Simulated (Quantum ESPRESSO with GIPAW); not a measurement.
# ⁸⁹Y powder pattern of YN at rest

YN in the hexagonal space group P6₃/mmc. GIPAW with PBEsol, as programmed for Quantum ESPRESSO, gave the shielding tensors, with the atoms as given. The plot shows what the Y site would give in a powder that doesn't spin, from the shielding tensor alone; couplings to other nuclei are left out, and 8.5 ppm of broadening is added. No reference line is used, so all values count from the isotropic shift.

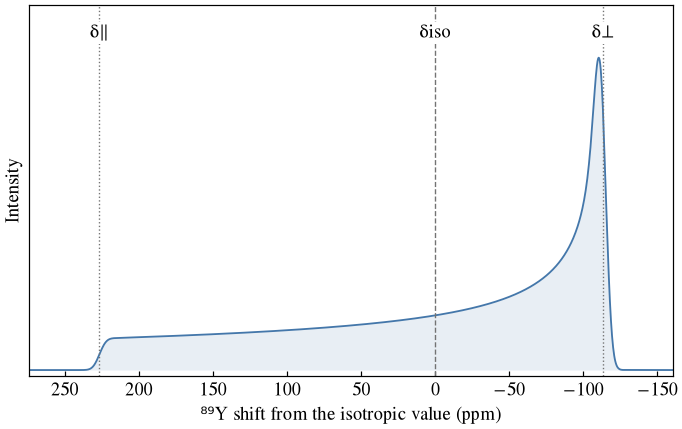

Each Y atom has five N at 2.33 to 2.46 Å. Two of the three principal shifts coincide, so the pattern has one high edge at δ⊥ = −113.2 ppm, where the field lies across the unique axis, and runs out at δ∥ = 226.4 ppm, where it lies along it. Far more crystallites have the axis across the field than along it, which is why the edge at δ⊥ is the high one. The span is 339.6 ppm. Fast spinning at the magic angle would gather all this into one line at zero, the mean of the three. YN normally takes another structure (Fm3̄m).

Unless a measurement is named, the values are calculated.

Measured cost of this study's runs, whether or not they are used above (PBEsol, YN, 4 atoms, k-mesh 10×10×7, cutoff 55 Ry), all on 4 MPI ranks of Arm Neoverse V1, shared host:

| program | run | wall time |
| --- | --- | --- |
| Quantum ESPRESSO's pw.x | SCF | 26 s |
| Quantum ESPRESSO's gipaw.x | NMR shieldings | 6.5 min |

Each time is that of one step. Some steps read the files of earlier runs, which need not all be listed here.

[This study's Quantum ESPRESSO runs used a patched development version (8.0dev).]
